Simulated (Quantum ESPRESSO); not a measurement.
# Electron–phonon coupling in Pt

Pt, cubic, space group Fm3̄m (No. 225), with a = 3.967 Å. Computed with PBE in Quantum ESPRESSO: phonons by linear response on 4 × 4 × 4 wavevectors, at the computed lattice constants.

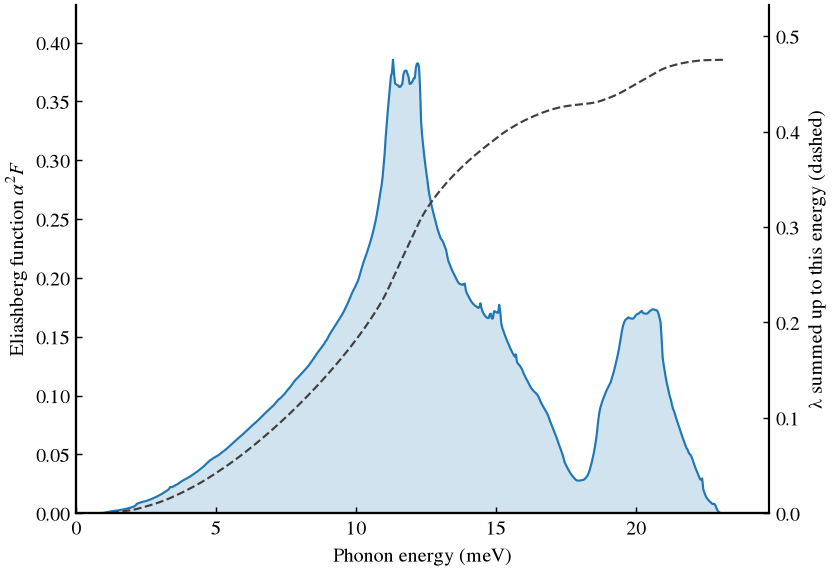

α²F counts the phonons at each energy, weighted by how strongly they scatter electrons at the Fermi level; λ is twice the integral of α²F(ω)/ω. The dashed line ends at λ = 0.48. Half of it comes from phonons under 11.2 meV. The logarithmic mean of the phonon energies, weighted by the coupling, is 10.0 meV.

Spin–orbit coupling is left out; with Pt in the crystal it can change these values noticeably.

Measured cost of this study's runs, whether or not they are used above (PBE, Pt, 1 atom, k-mesh 16×16×16, cutoff 84 Ry, q-mesh 4×4×4), on shared hosts:

| program | run | hardware | wall time |
| --- | --- | --- | --- |
| Quantum ESPRESSO's ph.x | phonons by linear response | 4 MPI ranks of Arm Neoverse V2 | 48 min |
| Quantum ESPRESSO's matdyn.x | phonon density of states, Eliashberg function | 1 thread of Arm Neoverse V2 | 23 s |

Each time is that of one step. Some steps read the files of earlier runs, which need not all be listed here.

[This study's Quantum ESPRESSO runs used version 7.5.]
